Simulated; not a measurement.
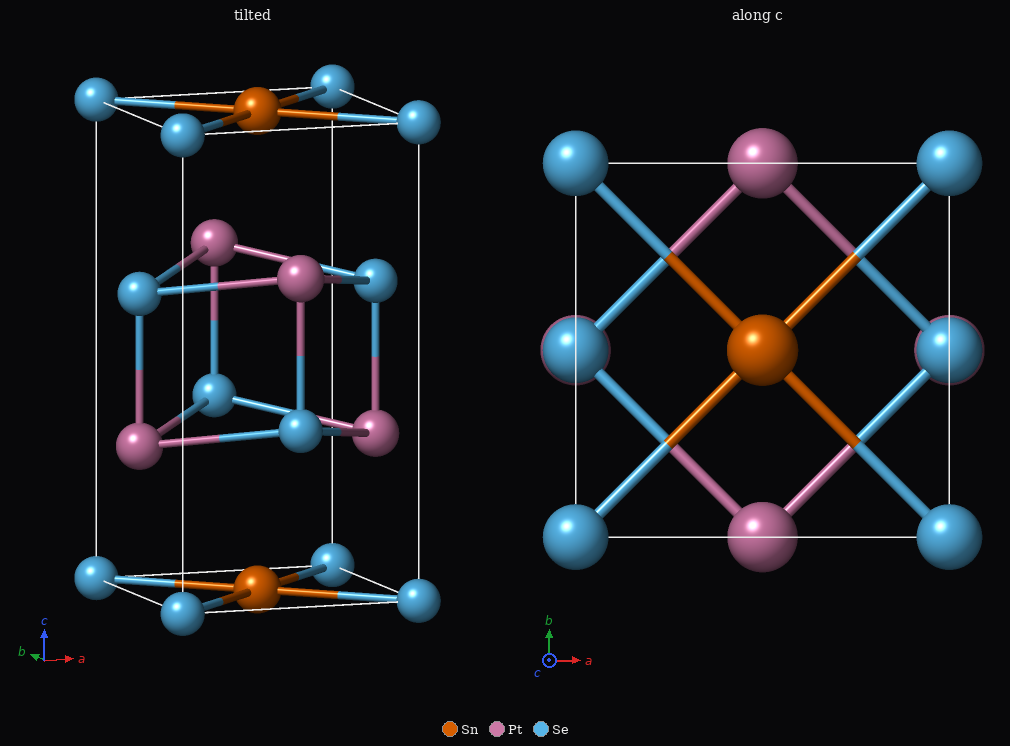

Structure drawing (ball-and-stick), viewed slightly off an axis and along the c axis. Lines trace the edges of the conventional unit cell. Cell: a = 4.00 Å, b = 4.00 Å, c = 7.70 Å, α = 90.00°, β = 90.00°, γ = 90.00°.

The structure comes from a structure type filled with these elements by a generator (whether the compound takes this form wasn't checked). Earlier steps of the study, as a rule a relaxation of our own, may have changed the cell and positions, so they can lie some per cent off the listed ones. It was run through an electronic-structure code as a DFT input.

### Summary of the structure:

The structure is one of SnPt2Se3. The symmetry is that of P-4m2 (No. 115), on a primitive tetragonal lattice. One cell contains 1 Sn, 2 Pt, 3 Se, 6 atoms in all. The numbers of neighbours within bonding distance are Sn 4, Pt 5 and Se 4 to 5 (mean 4.7).

Electronic-structure method: unnamed code, DFT PBE, scalar-relativistic, plane waves, PAW. Parameters: a 420 eV plane-wave basis, Brillouin-zone sampling on a 10×10×6 mesh, Gaussian smearing of 0.1 eV, no spin polarisation.

### Predict the gap.

A metal: bands cross the Fermi level.

### What net charge does each kind of atom have (Bader)?

Sn +0.81 e; Pt -0.14 e; Se -0.53 to 0.00 e.

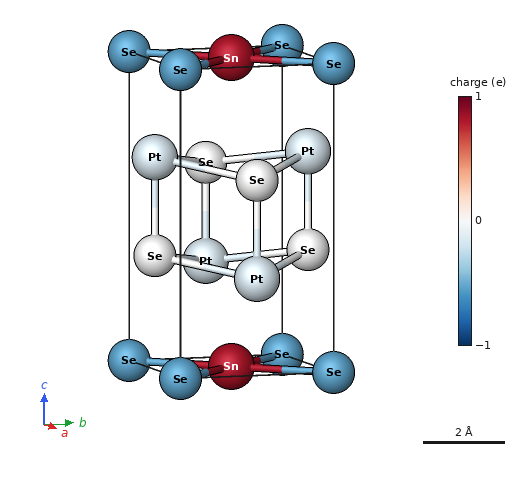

The atoms coloured by those charges. The run's cell of 6 atoms is drawn.

### Can this geometry be taken as optimised?

Yes. All forces vanish to within 0.01 eV/Å. The pressure is 0.0 GPa, close to zero.

Run time: the PBE single point behind this (6 atoms in its input) took 6.8 min of wall time on one thread of Intel Xeon at 2.5 GHz (Skylake/Cascade Lake), with a peak memory of 0.98 GiB. Launch command: `dft run input.yaml --threads 1 --pin off --max-ram 2560MiB --backend cpu --events-out ev --progress --plain --runs-dir out`. The host was shared, and the program was a development build.
